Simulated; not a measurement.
# How the lattice of TiC takes up heat

TiC, cubic, space group Fm3̄m (No. 225), with a = 4.293 Å. The phonons behind the curve were computed with PBEsol from force constants that density-functional perturbation theory gave on 4 × 4 × 4 wavevectors (a plane-wave cutoff of 420 eV and 16 × 16 × 16 k-points), at the computed lattice constants.

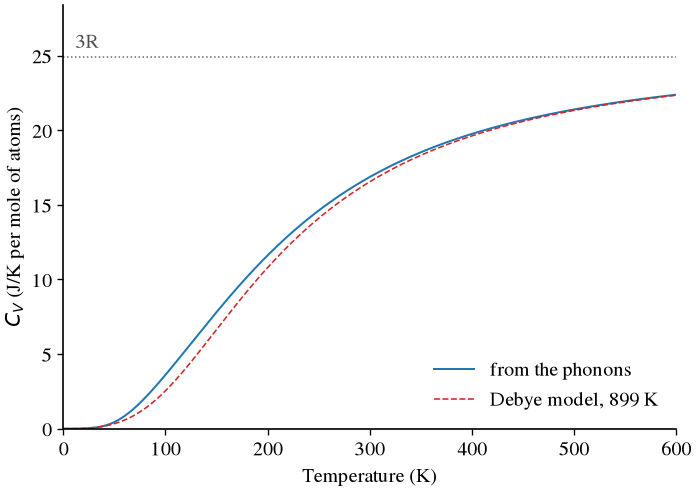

At 300 K the heat capacity is 16.9 J/K per mole of atoms, 68 % of the classical 3R = 24.9. Half of 3R is reached at 213 K. The highest phonon frequency is 732 cm⁻¹, which corresponds to 1053 K: far below that temperature the stiffest modes are hardly excited. The dashed line is a Debye model with 899 K, taken from the second moment of the spectrum. It departs most near 128 K, where it is 1.2 J/K lower than the sum over the computed modes. The calculation is harmonic and at constant volume, so a measured heat capacity at constant pressure lies somewhat higher at high temperature.

Measured cost: 2 min on 8 threads of Arm Neoverse V1, shared host (DFPT phonons, PBEsol, TiC, 2 atoms, k-mesh 16×16×16, cutoff 420 eV, q-mesh 4×4×4).
